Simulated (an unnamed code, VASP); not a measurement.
## TiS: VASP beside the unnamed code

One calculation is typed for both programs; each brings its own data sets and cutoff. How far apart do they land?

Program: the unnamed code. Level of theory: plane waves, with VASP 6.6.1 beside it; single point at LDA. Results are calculated unless marked as measured.

### 1. Starting point

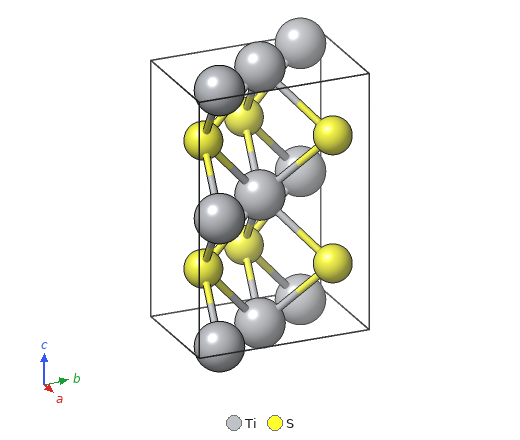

Start, viewed slightly off an axis; titanium light grey, sulfur yellow. Some periodic images of atoms are drawn too.

### 2. The unnamed code: single point, LDA

The unnamed code runs on its default PAW (the set named soft_2) files.

With cell and atoms fixed, the geometry can't cause a difference; cores, projectors, grids and the points listed under the comparison can.

input.yaml

```yaml
crystal:
  lattice:
    - [4.9007561722, 2.8294528953, 0.0]
    - [1.0e-10, -5.6589057906, 0.0]
    - [0.0, 0.0, -6.43412422]
  atoms:
    - { symbol: Ti, position: [0.6666666667, 0.6666666667, 0.5] }
    - { symbol: Ti, position: [0.6666666667, 0.6666666667, 0.0] }
    - { symbol: Ti, position: [0.3333333334, 0.0, 0.5] }
    - { symbol: Ti, position: [0.3333333334, 0.0, 0.0] }
    - { symbol: Ti, position: [0.0, 0.3333333334, 0.5] }
    - { symbol: Ti, position: [0.0, 0.3333333334, 0.0] }
    - { symbol: S, position: [0.3333333333, 0.6666666667, 0.25] }
    - { symbol: S, position: [0.3333333333, 0.6666666667, 0.75] }
    - { symbol: S, position: [0.0, 0.0, 0.25] }
    - { symbol: S, position: [0.0, 0.0, 0.75] }
    - { symbol: S, position: [0.6666666667, 0.3333333333, 0.25] }
    - { symbol: S, position: [0.6666666667, 0.3333333333, 0.75] }
hamiltonian:
  xc: lda
  pseudopotentials: { kind: paw }
kpoints:
  mp_grid: { grid: [4, 4, 3] }
scf:
  occupations: { method: gaussian, width: 0.05 }
  n_extra_bands: 7
output:
  forces: true
  stress: true
  eigenvalues: true
```

Run with:

```sh
$ dft run input.yaml --threads 4 --pin off --max-ram 9216MiB --backend cpu --events-out ev --progress --plain --runs-dir out
```

Numbers of over 12 decimals in the logs are rounded to 6 here.

The log of the run:

```text
scf.n_extra_bands = 7 over 54 filled bands (N_el = 108.0): the run solves 61 bands
Engine: dft, aarch64-unknown-linux-gnu
Pseudopotentials: kind: paw
Pseudopotential: Ti, paw, valence charge 12, recommended cutoff 420 eV (normal), Ti.paw
Pseudopotential: S, paw, valence charge 6, recommended cutoff 420 eV (normal), S.paw
Functional definition: SPW92
  exchange = slater_x
  correlation = pw_c
Crystal: 12 atoms, lattice volume = 178.437 Å³
Basis set: ecut = 420 eV, 3525 PW (Γ)
Bands: 61, of which v1, the nominal top of the filled ones, is band 54 counted from 1 (53 counted from 0)
Symmetry: 72 space group operations
Space group: P-6m2 (ITA 187), of the structure as read, at distance tolerance 5.6e-5 Å
k-points: 8 of 48 (time reversal used)
Non-local potential: Ti, projectors of the file, l = 0: 3, l = 1: 2, l = 2: 3, l = 3: 1
Non-local potential: S, projectors of the file, l = 0: 2, l = 1: 2, l = 2: 2
PAW form: soft (Blöchl's): semilocal exchange-correlation on the pseudo side does not see the compensation charge
PAW frozen core: Ti, regenerated for the run's functional, and the local potential with it (the file was generated under x = pbe(κ = 0.804, μ = 0.219515), c = pbe(β = 0.066725))
PAW frozen core: S, regenerated for the run's functional, and the local potential with it (the file was generated under x = pbe(κ = 0.804, μ = 0.219515), c = pbe(β = 0.066725))
PAW one-centre angular grid: Ti, 590 points (default); XC on 64 Gauss nodes
PAW one-centre angular grid: S, 110 points (default); XC on 64 Gauss nodes
Initial density: superposition of atomic densities (neutral atoms: chi_scale 0, normalization atom), corrected by the library's trained network
Initial wavefunctions: pseudopotential atomic-orbital guess
Functional: x = slater, c = lda
SCF iter   1: F=—  HF=-19939.201181 eV  |F-HF|=—  |Δ(HF+E_count)|=         —  Δρ=8.42e-3  dr2=8.08e-2  ethr=1.77e-3  ⟨swp⟩=5.8  Hψ=1891  notcnv=0
preconditioner: auto → Resta (q_TF=auto, 2.509 Å⁻¹)  ε∞=10.7  [insulator: Δε(μ)=0.079 eV  Ē_g=6.911 eV  σ=0.050 eV  W_gap=0.70  n_scr=52 (ndim 8)  ℏωp=21.5 eV  f_vac=0.000  D(μ)=2.16/eV (n_scr^D=8)  ε∞_Penn≈10.7]
SCF iter   2: F=—  HF=-19939.182112 eV  |F-HF|=—  |Δ(HF+E_count)|=   1.91e-2  Δρ=4.30e-3  dr2=2.50e-2  ethr=7.48e-5  ⟨swp⟩=2.2  Hψ=709  notcnv=0  defer=17
SCF iter   3: F=—  HF=-19939.176131 eV  |F-HF|=—  |Δ(HF+E_count)|=   5.98e-3  Δρ=1.34e-3  dr2=2.39e-3  ethr=2.31e-5  ⟨swp⟩=2.0  Hψ=615  notcnv=0  defer=17
SCF iter   4: F=—  HF=-19939.175466 eV  |F-HF|=—  |Δ(HF+E_count)|=   6.65e-4  Δρ=2.62e-4  dr2=1.14e-4  ethr=2.22e-6  ⟨swp⟩=3.0  Hψ=925  notcnv=0  defer=17
SCF iter   5: F=—  HF=-19939.175452 eV  |F-HF|=—  |Δ(HF+E_count)|=   1.40e-5  Δρ=5.02e-5  dr2=3.73e-6  ethr=1.05e-7  ⟨swp⟩=2.0  Hψ=624  notcnv=0  defer=17
SCF iter   6: F=—  HF=-19939.175471 eV  |F-HF|=—  |Δ(HF+E_count)|=   1.88e-5  Δρ=9.43e-6  dr2=1.58e-7  ethr=3.46e-9  ⟨swp⟩=1.9  Hψ=483  notcnv=0  defer=17
SCF iter   7: F=-19939.175471 eV  HF=-19939.175471 eV  |F-HF|=1.49e-10  |Δ(HF+E_count)|=   8.03e-9  Δρ=1.06e-6  dr2=1.62e-9  ethr=9.26e-11  ⟨swp⟩=10.0  Hψ=1819  notcnv=0
SCF 1 converged in 7 iterations: F = -19939.175471 eV  dr2 = 1.62e-9
  greatest PAW one-centre occupation: 0.999 electrons in one spin orbital (limit 2), on the Ti atom at site 5 (counted from 0), in its partial waves of l = 0
SCF converged after 7 iterations
Free energy (F): -19939.175471 eV
Harris-Foulkes:  -19939.175471 eV  (|F-HF|=1.49e-10)
Internal energy: -19939.172393 eV  (E = F + TS)
E sigma→0 (E₀):  -19939.173932 eV
Entropy (-TS):   -0.003079 eV (-0.257 meV/atom)
Fermi energy:    13.243793 eV
--- Per-component energies (eV) ---
  E_band       = -796.467123
  E_kinetic    = 2301.139532
  E_local      = -5605.384211  (includes V_loc(G=0)·N_el)
  E_nonlocal   = 245.191472
  E_hartree    = 2300.571618
  E_xc         = -1171.950064
  E_vxc        = -1275.335513  (∫ρ·V_xc dr)
  E_paw        = -9407.476899  (= ΣΔE_a)
  E_vpaw       = -1063.221611  (= ΣTr[D̂ρ^β])
  E_aug_tail   = 0.000587  (compensation charges beyond the density's cutoff)
  E_ewald      = -8604.139315
  E_core_change = 2.874887  (= ΣΔE_core)
  E_smearing   = -0.003079  (= −TS)
  E_closure    = -0.000000  (closes the sum)
  Σ components = -19939.175471   (vs F -19939.175471, Δ=0.00e0)
--- Forces (eV/Å), atoms counted from 1 ---
  atom   1  Ti    -0.00000000    -0.00000000    -0.00000000
  atom   2  Ti    -0.00000000    -0.00000000     0.00000000
  atom   3  Ti     0.00000000     0.00000000    -0.00000000
  atom   4  Ti    -0.00000000     0.00000000    -0.00000000
  atom   5  Ti    -0.00000000    -0.00000000    -0.00000000
  atom   6  Ti    -0.00000000    -0.00000000     0.00000000
  atom   7  S      0.00000000    -0.00000000    -0.00000000
  atom   8  S      0.00000000    -0.00000000     0.00000000
  atom   9  S      0.00000000    -0.00000000    -0.00000000
  atom  10  S      0.00000000    -0.00000000     0.00000000
  atom  11  S      0.00000000    -0.00000000     0.00000000
  atom  12  S      0.00000000    -0.00000000    -0.00000000
  max |Σ_I F_I| component: 1.34e-16 eV/Å
--- Stress (GPa, compression-positive) ---
       -8.466240      -0.000000      -0.000000
       -0.000000      -8.466240       0.000000
       -0.000000       0.000000     -10.580250
  P = ⅓ Tr σ = -9.1709 GPa (-91.709 kbar)
--- Band table (eV; the first three rows and the last of 8) ---
  k-point 0: bands = [... 50 lower, 13.1520, 13.2050, 13.2050, 13.2861, 13.2861, 13.8483, 13.8483, 14.3917, ... 3 higher]
  k-point 1: bands = [... 50 lower, 13.0206, 13.0460, 13.0460, 13.2185, 13.2185, 13.8252, 13.8252, 14.1721, ... 3 higher]
  k-point 2: bands = [... 50 lower, 12.7309, 12.8599, 12.8616, 13.0436, 13.5098, 13.5625, 13.6117, 14.1761, ... 3 higher]
  k-point 7: bands = [... 50 lower, 12.2689, 12.5538, 12.5608, 12.5608, 13.9254, 13.9713, 14.2052, 14.2052, ... 3 higher]
```

Wall time 2.1 s (4 threads of Arm Neoverse V1, shared host); peak memory 0.5 GiB; 7.3 s of CPU time.

In the SCF lines HF is the Harris–Foulkes energy and dr2 the Hartree energy of the density residual, in eV; the loop may stop once dr2 is under the threshold and the program's other checks hold. Hψ counts applications of the Hamiltonian.

The run ends at a pressure of -9.17 GPa.

### 3. VASP: single point, LDA

The same cell, functional (in two slightly different forms), mesh and smearing now go to VASP, with its own data sets and cutoff.

Lines of VASP's logs that name or quote its potential files are left out.

INCAR

```
SYSTEM = TiS
PREC = Accurate
ENCUT = 400
EDIFF = 1E-05
NELM = 100
ISMEAR = 0
SIGMA = 0.05
LREAL = .FALSE.
ALGO = Normal
GGA = CA
NBANDS = 66
LASPH = .TRUE.
LWAVE = .FALSE.
LCHARG = .FALSE.
KPAR = 4
NCORE = 2
ICORELEVEL = 1
```

POSCAR

```
TiS
1.0
    4.9007561722      2.8294528953      0.0000000000
    0.0000000001     -5.6589057906      0.0000000000
    0.0000000000      0.0000000000     -6.4341242200
Ti Ti S
1 5 6
Direct
    0.6666666667      0.6666666667      0.5000000000
    0.6666666667      0.6666666667      0.0000000000
    0.3333333334      0.0000000000      0.5000000000
    0.3333333334      0.0000000000      0.0000000000
    0.0000000000      0.3333333334      0.5000000000
    0.0000000000      0.3333333334      0.0000000000
    0.3333333333      0.6666666667      0.2500000000
    0.3333333333      0.6666666667      0.7500000000
    0.0000000000      0.0000000000      0.2500000000
    0.0000000000      0.0000000000      0.7500000000
    0.6666666667      0.3333333333      0.2500000000
    0.6666666667      0.3333333333      0.7500000000
```

KPOINTS

```
Automatic mesh
0
Gamma
4 4 3
0 0 0
```

The projector-augmented-wave data sets are Ti_sv, Ti_sv and S (PBE family, release 64).

Run with:

```sh
$ mpirun -np 8 vasp_std
```

The log of the run:

```text
[banner, memory and clock lines left out]
running    8 mpi-ranks, on    1 nodes
 distrk:  each k-point on    2 cores,    4 groups
 distr:  one band on    2 cores,    1 groups

 POSCAR found type information on POSCAR TiTiS
 POSCAR found :  3 types and      12 ions
|                                                                             |
|               ----> ADVICE to this user running VASP <----                  |
|                                                                             |
|     You enforced a specific xc type in the INCAR file but a different       |
|     [... a line on the potential file left out ...]
|     I HOPE YOU KNOW WHAT YOU ARE DOING!                                     |
|                                                                             |

 LDA part: xc-table for (Slater(with rela. corr.)+CA(PZ))
 , standard interpolation
 POSCAR, INCAR and KPOINTS ok, starting setup
 FFT: planning ... GRIDC
 FFT: planning ... GRID_SOFT
 FFT: planning ... GRID
 WAVECAR not read
 entering main loop
       N       E                     dE             d eps       ncg     rms          rms(c)
DAV:   1     0.137614512219E+04    0.13761E+04   -0.43917E+04  1056   0.160E+03
DAV:   2     0.122889910704E+03   -0.12533E+04   -0.12167E+04  1056   0.529E+02
DAV:   3    -0.874750390938E+02   -0.21036E+03   -0.20493E+03  1506   0.190E+02
DAV:   4    -0.109424907312E+03   -0.21950E+02   -0.21787E+02  1536   0.576E+01
DAV:   5    -0.110887046369E+03   -0.14621E+01   -0.14597E+01  1656   0.131E+01    0.309E+01
DAV:   6    -0.998117087646E+02    0.11075E+02   -0.79894E+01  1420   0.469E+01    0.105E+01
DAV:   7    -0.997620236922E+02    0.49685E-01   -0.66452E+00  1472   0.118E+01    0.642E+00
DAV:   8    -0.997185543521E+02    0.43469E-01   -0.38883E-01  1402   0.275E+00    0.953E-01
DAV:   9    -0.997336097997E+02   -0.15055E-01   -0.14689E-01  1544   0.284E+00    0.108E+00
DAV:  10    -0.997206625623E+02    0.12947E-01   -0.72809E-02  1500   0.159E+00    0.490E-01
DAV:  11    -0.997222279514E+02   -0.15654E-02   -0.84069E-03  1488   0.652E-01    0.153E-01
DAV:  12    -0.997221292237E+02    0.98728E-04   -0.32066E-03  1512   0.517E-01    0.901E-02
DAV:  13    -0.997220761826E+02    0.53041E-04   -0.74691E-04  1568   0.228E-01    0.549E-02
DAV:  14    -0.997220531726E+02    0.23010E-04   -0.22273E-04  1456   0.150E-01    0.310E-02
DAV:  15    -0.997220533200E+02   -0.14739E-06   -0.64611E-05  1232   0.609E-02
   1 F= -.99722053E+02 E0= -.99720516E+02  d E =-.307407E-02
```

Parts of OUTCAR (step 3):

```text
ion  position               nearest neighbor table
   1  0.667  0.667  0.500-   9 2.48  10 2.48   7 2.48   8 2.48  11 2.48  12 2.48
   2  0.667  0.667  0.000-   9 2.48  10 2.48   7 2.48   8 2.48  11 2.48  12 2.48
   3  0.333  0.000  0.500-   7 2.48   8 2.48  11 2.48  12 2.48   9 2.48  10 2.48
   4  0.333  0.000  0.000-   7 2.48   8 2.48  11 2.48  12 2.48   9 2.48  10 2.48
   5  0.000  0.333  0.500-  11 2.48  12 2.48   7 2.48   8 2.48   9 2.48  10 2.48
   6  0.000  0.333  0.000-  11 2.48  12 2.48   7 2.48   8 2.48   9 2.48  10 2.48
   7  0.333  0.667  0.250-   3 2.48   4 2.48   5 2.48   6 2.48   1 2.48   2 2.48
   8  0.333  0.667  0.750-   3 2.48   4 2.48   5 2.48   6 2.48   1 2.48   2 2.48
   9  0.000  0.000  0.250-   1 2.48   2 2.48   3 2.48   4 2.48   5 2.48   6 2.48
  10  0.000  0.000  0.750-   1 2.48   2 2.48   3 2.48   4 2.48   5 2.48   6 2.48
  11  0.667  0.333  0.250-   5 2.48   6 2.48   3 2.48   4 2.48   1 2.48   2 2.48
  12  0.667  0.333  0.750-   5 2.48   6 2.48   3 2.48   4 2.48   1 2.48   2 2.48

  LATTYP: Found a hexagonal cell.
 ALAT       =     5.6589057905
 C/A-ratio  =     1.1369908703

 Subroutine GETGRP returns: Found 12 space group operations
 (whereof  4 operations were pure point group operations)

The static configuration has the point symmetry C_2v.
 The point group associated with its full space group is D_3h.

 Found      8 irreducible k-points:

   k-points           NKPTS =      8   k-points in BZ     NKDIM =      8   number of bands    NBANDS=     66

   dimension x,y,z NGX =    40 NGY =   40 NGZ =   42
   dimension x,y,z NGXF=    80 NGYF=   80 NGZF=   84

   ENCUT  =  400.0 eV  29.40 Ry    5.42 a.u.   9.23  9.23 10.49*2*pi/ulx,y,z

   NELECT =     108.0000    total number of electrons

 k-points in reciprocal lattice and weights: Automatic mesh
   0.00000000  0.00000000  0.00000000       0.021
   0.25000000  0.00000000  0.00000000       0.125
   0.50000000  0.00000000  0.00000000       0.062
   0.25000000  0.25000000  0.00000000       0.125
   0.00000000  0.00000000  0.33333333       0.042
   0.25000000  0.00000000  0.33333333       0.250
   0.50000000  0.00000000  0.33333333       0.125
   0.25000000  0.25000000  0.33333333       0.250

 the core state eigenenergies are
   1-  1s  -4853.9350  2s   -522.2468  2p   -429.5645
   2-  1s  -4853.9354  2s   -522.2470  2p   -429.5648
   3-  1s  -4853.9351  2s   -522.2468  2p   -429.5646
   4-  1s  -4853.9350  2s   -522.2469  2p   -429.5646
   5-  1s  -4853.9351  2s   -522.2468  2p   -429.5646
   6-  1s  -4853.9350  2s   -522.2469  2p   -429.5646
   7-  1s  -2390.7351  2s   -196.9216  2p   -141.6811
   8-  1s  -2390.7351  2s   -196.9216  2p   -141.6811
   9-  1s  -2390.7351  2s   -196.9216  2p   -141.6811
  10-  1s  -2390.7351  2s   -196.9216  2p   -141.6811
  11-  1s  -2390.7351  2s   -196.9216  2p   -141.6811
  12-  1s  -2390.7351  2s   -196.9216  2p   -141.6811

 E-fermi :   9.5276

 k-point     1 :       0.0000    0.0000    0.0000
  band No.  band energies     occupation
    ...
     49       7.4273      2.00000
     50       9.4323      1.99302
     51       9.4323      1.99302
     52       9.4890      1.72599
     53       9.4890      1.72598
     54       9.5699      0.23169
     55       9.5699      0.23169
     56      10.1279      0.00000
     57      10.1279      0.00000
     58      10.6663      0.00000
    ...

 k-point     2 :       0.2500    0.0000    0.0000
  band No.  band energies     occupation
    ...
     50       8.9675      2.00000
     51       9.0184      2.00000
     52       9.1471      2.00000
     53       9.1471      2.00000
     54       9.3228      2.00000
     55       9.7937      0.00000
     56       9.8447      0.00000
     57       9.8941      0.00000
     58      10.4617      0.00000
     59      10.7029      0.00000
    ...

 k-point     3 :       0.5000    0.0000    0.0000
  band No.  band energies     occupation
    ...
     50       8.3910      2.00000
     51       8.3911      2.00000
     52       8.7580      2.00000
     53       8.7580      2.00000
     54       8.9765      2.00000
     55      10.3448      0.00000
     56      10.3511      0.00000
     57      10.3511      0.00000
     58      10.6333      0.00000
     59      10.6334      0.00000
    ...

  Total       -8.9561579     -8.9561579    -10.9935849      0.0000000     -0.0000000      0.0000000
  in kB      -80.4168994    -80.4168994    -98.7108554      0.0000000     -0.0000000      0.0000000
  external PRESSURE =     -86.5148847 kB  Pullay stress =       0.0000000 kB

  energy-cutoff  :      400.00
  volume of cell :      178.44
      direct lattice vectors                 reciprocal lattice vectors
     4.900756172  2.829452895  0.000000000     0.204050143  0.000000000  0.000000000
     0.000000000 -5.658905791  0.000000000     0.102025072 -0.176712608  0.000000000
     0.000000000  0.000000000 -6.434124220     0.000000000  0.000000000 -0.155421308

 POSITION                                       TOTAL-FORCE (eV/Angst)
 -----------------------------------------------------------------------------------
      3.26717     -1.88630     -3.21706        -0.000000      0.000000     -0.000000
      3.26717     -1.88630      0.00000        -0.000000     -0.000000     -0.000000
      1.63359      0.94315     -3.21706        -0.000000      0.000000     -0.000000
      1.63359      0.94315      0.00000        -0.000000     -0.000000     -0.000000
      0.00000     -1.88630     -3.21706        -0.000000     -0.000000     -0.000000
      0.00000     -1.88630      0.00000        -0.000000      0.000000     -0.000000
      1.63359     -2.82945     -1.60853         0.000103      0.000059      0.000134
      1.63359     -2.82945     -4.82559         0.000103      0.000059     -0.000134
      0.00000      0.00000     -1.60853        -0.000103      0.000059      0.000134
      0.00000      0.00000     -4.82559        -0.000103      0.000059     -0.000134
      3.26717      0.00000     -1.60853         0.000000     -0.000118      0.000134
      3.26717      0.00000     -4.82559         0.000000     -0.000118     -0.000134
 -----------------------------------------------------------------------------------
    total drift:                                0.000001     -0.000000      0.000001

  FREE ENERGIE OF THE ION-ELECTRON SYSTEM (eV)
  ---------------------------------------------------
  free  energy   TOTEN  =       -99.7220533200 eV

  energy  without entropy=      -99.7189792465  energy(sigma->0) =      -99.72051628

[... 3 further parts left out ...]
```

The run ends at a pressure of -8.65 GPa, with forces up to 1.8e-4 eV/Å.

### 4. Comparison

Known differences besides the PAW data sets themselves: the two LDA forms differ slightly; the cutoff is 420 eV in the unnamed code and 400 eV in VASP; the unnamed code makes its cores anew for this functional, VASP keeps those of its PBE data sets. Total energies have different zeros and are not compared.

The two programs side by side:

```tsv
quantity	unnamed code	VASP	difference
pressure (GPa)	-9.17	-8.65	-0.52
```

### 5. Results

```json
{
  "difference in pressure (single point, LDA)": "-0.52 GPa"
}
```

In words: The difference in pressure is -0.52 GPa (single point, LDA), within the 1 GPa picked in this series as the mark of a large difference. Differences of this kind measure data sets and numerical settings, not the functional's error against experiment.

[Lines on the potential files, build, host, timing and source positions are cut from VASP's logs without a mark.]

[Logs are printed without paths, hosts, clocks, repeated set-up lines and the standing remarks that a program may print on its own settings, such as how far it seeks lower states.]

[Hosts, paths, dates, database ids (printed as entryN), source tags and the programs' standing remarks are cut or masked in the printed files.]
